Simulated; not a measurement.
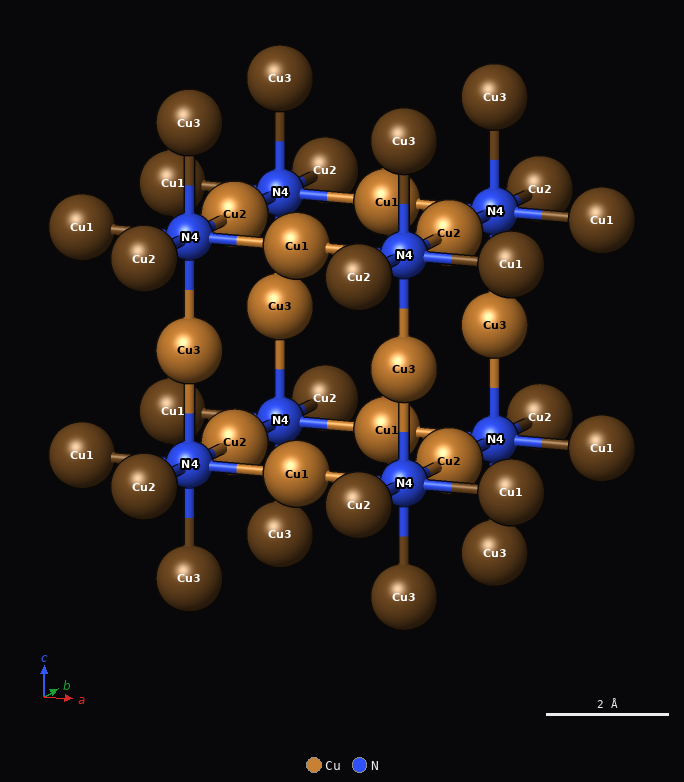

Fig. 1: The input geometry of the first run (ball-and-stick view of the cell of the calculation, seen slightly off an axis; neighbours outside the cell are drawn fainter; atoms are numbered from 1 in the order of the input). Near neighbours in the crystal (not all of them lie inside the picture): Cu has 2 N at 1.92 Å; N has 6 Cu at 1.92 Å.

**Two runs on Cu3N**

System: Cu3N (Pm-3m, 4 atoms in the cell).
Method of the first run: DFT r2SCAN, scalar-relativistic, plane waves, PAW, no spin polarisation.

The structure derives from an entry of the Crystallography Open Database. Text and figures count atoms from 1; the logs count them from 0 in places.

**Input file, the first run**
```yaml
crystal:
  lattice:
    - [3.8349804569, 0.0, 0.0]
    - [0.0, 3.8349804569, 0.0]
    - [0.0, 0.0, 3.8349804569]
  atoms:
    - { symbol: Cu, position: [0.5, 0.0, 0.0] }
    - { symbol: Cu, position: [0.0, 0.5, 0.0] }
    - { symbol: Cu, position: [0.0, 0.0, 0.5] }
    - { symbol: "N", position: [0.0, 0.0, 0.0] }
basis:
  ecutwfc: 500
  ecutrho_ratio: 4
kpoints:
  mp_grid: { grid: [10, 10, 10] }
hamiltonian:
  xc: r2scan
scf:
  occupations: { method: gaussian, width: 0.05 }
output:
  forces: true
  stress: true
  eigenvalues: true
```

Launched with:
```bash
dft run input.yaml --threads 4 --pin off --max-ram 7168MiB --backend cpu --events-out ev --progress --plain --runs-dir out
```

Hardware: 4 threads of Intel Xeon @ 2.50GHz (Skylake/Cascade Lake), 189 GiB of memory available, shared host.

**Output, shortened to warnings, some set-up lines, iterations and results (the first run)**
```
Basis set: ecut = 500 eV, 1365 PW (Γ), exchange–correlation on 120×120×120 points (64 copies of the dense FFT grid, shifted against one another)
Symmetry: 48 space group operations
k-points: 56 of 1000
Initial density: superposition of atomic densities (neutral atoms: chi_scale 0, normalization atom), corrected by the library's trained network
[...]
SCF iter   1: F=—  HF=-20277.614067 eV  |F-HF|=—  |Δ(HF+E_count)|=         —  Δρ=3.83e-2  dr2=4.94e-1  dr2_τ=8.87e-2  ethr=1.77e-3  ⟨swp⟩=6.0  Hψ=7478  notcnv=0  defer=27
SCF iter   2: F=—  HF=-20277.594752 eV  |F-HF|=—  |Δ(HF+E_count)|=   1.93e-2  Δρ=1.87e-2  dr2=9.28e-2  dr2_τ=5.33e-3  ethr=7.97e-4  ⟨swp⟩=2.4  Hψ=3720  notcnv=0  defer=114
SCF iter   3: F=—  HF=-20277.552007 eV  |F-HF|=—  |Δ(HF+E_count)|=   4.27e-2  Δρ=8.30e-3  dr2=2.93e-2  dr2_τ=3.35e-4  ethr=1.50e-4  ⟨swp⟩=2.9  Hψ=3934  notcnv=0  defer=58
SCF iter   4: F=—  HF=-20277.545863 eV  |F-HF|=—  |Δ(HF+E_count)|=   6.14e-3  Δρ=1.22e-3  dr2=6.95e-4  dr2_τ=3.45e-5  ethr=4.73e-5  ⟨swp⟩=2.0  Hψ=2661  notcnv=0  defer=86
SCF iter   5: F=—  HF=-20277.546450 eV  |F-HF|=—  |Δ(HF+E_count)|=   5.87e-4  Δρ=5.51e-4  dr2=2.07e-4  dr2_τ=2.79e-6  ethr=1.12e-6  ⟨swp⟩=2.0  Hψ=2990  notcnv=0  defer=30
SCF iter   6: F=—  HF=-20277.546455 eV  |F-HF|=—  |Δ(HF+E_count)|=   4.56e-6  Δρ=1.79e-4  dr2=1.57e-5  dr2_τ=1.41e-6  ethr=3.34e-7  ⟨swp⟩=2.0  Hψ=2867  notcnv=0  defer=30
SCF iter   7: F=—  HF=-20277.546439 eV  |F-HF|=—  |Δ(HF+E_count)|=   1.52e-5  Δρ=1.00e-4  dr2=7.54e-6  dr2_τ=3.37e-7  ethr=2.53e-8  ⟨swp⟩=2.0  Hψ=2840  notcnv=0  defer=30
SCF iter   8: F=—  HF=-20277.546439 eV  |F-HF|=—  |Δ(HF+E_count)|=   6.68e-7  Δρ=2.74e-5  dr2=5.67e-7  dr2_τ=1.91e-8  ethr=1.22e-8  ⟨swp⟩=2.1  Hψ=2730  notcnv=0  defer=30
SCF iter   9: F=-20277.546439 eV  HF=-20277.546439 eV  |F-HF|=3.46e-9  |Δ(HF+E_count)|=   1.08e-7  Δρ=8.57e-6  dr2=2.83e-8  dr2_τ=3.88e-10  ethr=1.61e-10  ⟨swp⟩=6.6  Hψ=7884  …
SCF 1 converged in 9 iterations: F = -20277.546439 eV  dr2 = 2.83e-8
SCF converged after 9 iterations
Free energy (F): -20277.546439 eV
Harris-Foulkes:  -20277.546439 eV  (|F-HF|=3.46e-9)
Internal energy: -20277.546439 eV  (E = F + TS)
E sigma→0 (E₀):  -20277.546439 eV
Fermi energy:    10.915132 eV
--- Per-component energies (eV) ---
  E_band       = -1481.115508
  E_kinetic    = 1026.652976
  E_local      = -15568.185611  (includes V_loc(G=0)·N_el)
  E_nonlocal   = 1244.585376
  E_hartree    = 6873.686900
  E_xc         = -306.424241
  E_vxc        = -451.016811  (∫ρ·V_xc dr)
  E_paw        = -5173.410959  (= ΣΔE_a)
  E_vpaw       = -1511.420401  (= ΣTr[D̂ρ^β])
  E_aug_tail   = 0.000491  (compensation charges beyond the density's cutoff)
  E_vtau       = 30.872494  (kinetic-family band-sum trace: ∫τ·v_τ [+ j·A + Jᵃ·Aᵃ] dr)
  E_ewald      = -8373.518481
  E_core_change = -0.932889  (= ΣΔE_core)
  E_smearing   = -0.000000  (= −TS)
  E_closure    = -0.000000  (closes the sum)
  Σ components = -20277.546439   (vs F -20277.546439, Δ=0.00e0)
--- Forces (eV/Å), atoms counted from 1 ---
  atom   1  Cu    -0.00000000    -0.00000000     0.00000000
  atom   2  Cu     0.00000000    -0.00000000     0.00000000
  atom   3  Cu     0.00000000     0.00000000     0.00000000
  atom   4  N     -0.00000000     0.00000000    -0.00000000
  max |Σ_I F_I| component: 1.00e-28 eV/Å
--- Stress (GPa, compression-positive) ---
       -4.408585      -0.000000       0.000000
       -0.000000      -4.408585       0.000000
        0.000000       0.000000      -4.408585
  P = ⅓ Tr σ = -4.4086 GPa (-44.086 kbar)
```

The input of the second run differs as follows (lines with − go, lines with + come):
```diff
-    - [3.8349804569, 0.0, 0.0]
-    - [0.0, 3.8349804569, 0.0]
-    - [0.0, 0.0, 3.8349804569]
+    - [3.7970355012, 0.0, 0.0]
+    - [0.0, 3.7970355012, 0.0]
+    - [0.0, 0.0, 3.7970355012]
```

Predict how the results change.

With the same functional and potentials, the second run lies 7.1 meV per atom lower. The gap on the mesh goes from 0.36 to 0.26 eV. The pressure goes from −4.41 to −0.94 GPa. The volume per atom goes from 14.10 to 13.69 Å³. The cell is scaled evenly with the atoms at fixed fractional positions, so −ΔP/Δ ln V estimates the bulk modulus midway between the two volumes: about 120 GPa. The number of SCF iterations is the same. The plane waves at Γ go from 1365 to 1357.

**Output, shortened to warnings, some set-up lines, iterations and results (the second run)**
```
Basis set: ecut = 500 eV, 1357 PW (Γ), exchange–correlation on 120×120×120 points (64 copies of the dense FFT grid, shifted against one another)
Symmetry: 48 space group operations
k-points: 56 of 1000
Initial density: superposition of atomic densities (neutral atoms: chi_scale 0, normalization atom), corrected by the library's trained network
[...]
SCF iter   1: F=—  HF=-20277.642996 eV  |F-HF|=—  |Δ(HF+E_count)|=         —  Δρ=3.91e-2  dr2=5.02e-1  dr2_τ=9.65e-2  ethr=1.77e-3  ⟨swp⟩=6.0  Hψ=7496  notcnv=0  defer=28
SCF iter   2: F=—  HF=-20277.623209 eV  |F-HF|=—  |Δ(HF+E_count)|=   1.98e-2  Δρ=1.88e-2  dr2=8.97e-2  dr2_τ=5.55e-3  ethr=8.10e-4  ⟨swp⟩=2.3  Hψ=3727  notcnv=0  defer=112
SCF iter   3: F=—  HF=-20277.580434 eV  |F-HF|=—  |Δ(HF+E_count)|=   4.28e-2  Δρ=8.54e-3  dr2=3.05e-2  dr2_τ=3.10e-4  ethr=1.45e-4  ⟨swp⟩=2.1  Hψ=3721  notcnv=0  defer=56
SCF iter   4: F=—  HF=-20277.573990 eV  |F-HF|=—  |Δ(HF+E_count)|=   6.44e-3  Δρ=1.23e-3  dr2=7.22e-4  dr2_τ=3.60e-5  ethr=4.92e-5  ⟨swp⟩=2.0  Hψ=2692  notcnv=0  defer=83
SCF iter   5: F=—  HF=-20277.574657 eV  |F-HF|=—  |Δ(HF+E_count)|=   6.67e-4  Δρ=5.92e-4  dr2=2.68e-4  dr2_τ=3.77e-6  ethr=1.16e-6  ⟨swp⟩=2.0  Hψ=3000  notcnv=0  defer=27
SCF iter   6: F=—  HF=-20277.574661 eV  |F-HF|=—  |Δ(HF+E_count)|=   3.30e-6  Δρ=2.49e-4  dr2=2.69e-5  dr2_τ=4.76e-6  ethr=4.32e-7  ⟨swp⟩=2.0  Hψ=3007  notcnv=0  defer=27
SCF iter   7: F=—  HF=-20277.574646 eV  |F-HF|=—  |Δ(HF+E_count)|=   1.46e-5  Δρ=9.73e-5  dr2=6.41e-6  dr2_τ=1.42e-7  ethr=4.34e-8  ⟨swp⟩=2.0  Hψ=2800  notcnv=0  defer=27
SCF iter   8: F=—  HF=-20277.574647 eV  |F-HF|=—  |Δ(HF+E_count)|=   9.48e-7  Δρ=2.83e-5  dr2=6.09e-7  dr2_τ=1.04e-8  ethr=1.03e-8  ⟨swp⟩=2.3  Hψ=2595  notcnv=0  defer=27
SCF iter   9: F=-20277.574647 eV  HF=-20277.574647 eV  |F-HF|=5.60e-10  |Δ(HF+E_count)|=   1.35e-7  Δρ=7.59e-6  dr2=2.37e-8  dr2_τ=4.10e-10  ethr=1.61e-10  ⟨swp⟩=6.5  Hψ=7896 …
SCF 1 converged in 9 iterations: F = -20277.574647 eV  dr2 = 2.37e-8
SCF converged after 9 iterations
Free energy (F): -20277.574647 eV
Harris-Foulkes:  -20277.574647 eV  (|F-HF|=5.60e-10)
Internal energy: -20277.574647 eV  (E = F + TS)
E sigma→0 (E₀):  -20277.574647 eV
Entropy (-TS):   -0.000000 eV (-0.000 meV/atom)
Fermi energy:    11.378111 eV
--- Per-component energies (eV) ---
  E_band       = -1457.611725
  E_kinetic    = 1028.219902
  E_local      = -15424.371235  (includes V_loc(G=0)·N_el)
  E_nonlocal   = 1243.500889
  E_hartree    = 6812.663355
  E_xc         = -307.310503
  E_vxc        = -452.359114  (∫ρ·V_xc dr)
  E_paw        = -5172.146959  (= ΣΔE_a)
  E_vpaw       = -1508.925185  (= ΣTr[D̂ρ^β])
  E_aug_tail   = 0.000447  (compensation charges beyond the density's cutoff)
  E_vtau       = 30.976534  (kinetic-family band-sum trace: ∫τ·v_τ [+ j·A + Jᵃ·Aᵃ] dr)
  E_ewald      = -8457.197654
  E_core_change = -0.932889  (= ΣΔE_core)
  E_smearing   = -0.000000  (= −TS)
  E_closure    = 0.000000  (closes the sum)
  Σ components = -20277.574647   (vs F -20277.574647, Δ=0.00e0)
--- Forces (eV/Å), atoms counted from 1 ---
  atom   1  Cu     0.00000000    -0.00000000     0.00000000
  atom   2  Cu     0.00000000    -0.00000000     0.00000000
  atom   3  Cu     0.00000000     0.00000000     0.00000000
  atom   4  N     -0.00000000    -0.00000000    -0.00000000
  max |Σ_I F_I| component: 1.29e-28 eV/Å
--- Stress (GPa, compression-positive) ---
       -0.944769       0.000000       0.000000
        0.000000      -0.944769       0.000000
        0.000000       0.000000      -0.944769
  P = ⅓ Tr σ = -0.9448 GPa (-9.448 kbar)
```

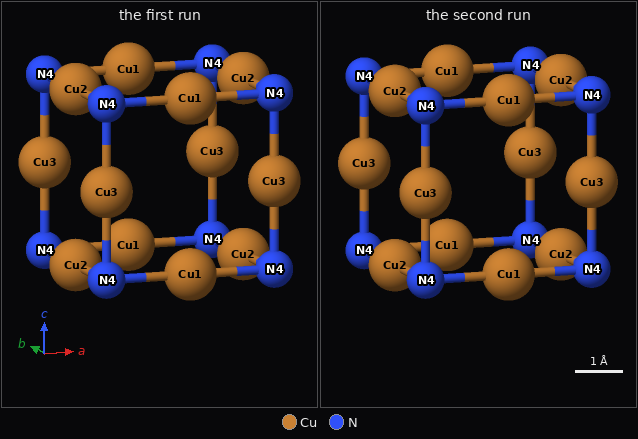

Fig. 2: The two input geometries at one scale (ball-and-stick view of the cell of the calculation, seen slightly off an axis). No atom moves by more than 0.005 Å relative to the cell. Cell: a = b = c 3.835 → 3.797 Å (−1.0 %). Volume −2.9 %. Among the contacts that change: Cu1–N4 1.917 → 1.899 Å.

**The two runs side by side**

```tsv
quantity	the first run	the second run
outcome	converged	converged
free energy per atom (eV)	−5069.3866	−5069.3937
gap on the mesh (eV)	0.36	0.26
pressure (GPa)	−4.41	−0.94
volume per atom (Å³)	14.10	13.69
largest force (eV/Å)	0.000	0.000
SCF iterations	9	9
irreducible k-points	56	56
plane waves at Γ	1365	1357
wall time (shared host)	21 s	22 s
```
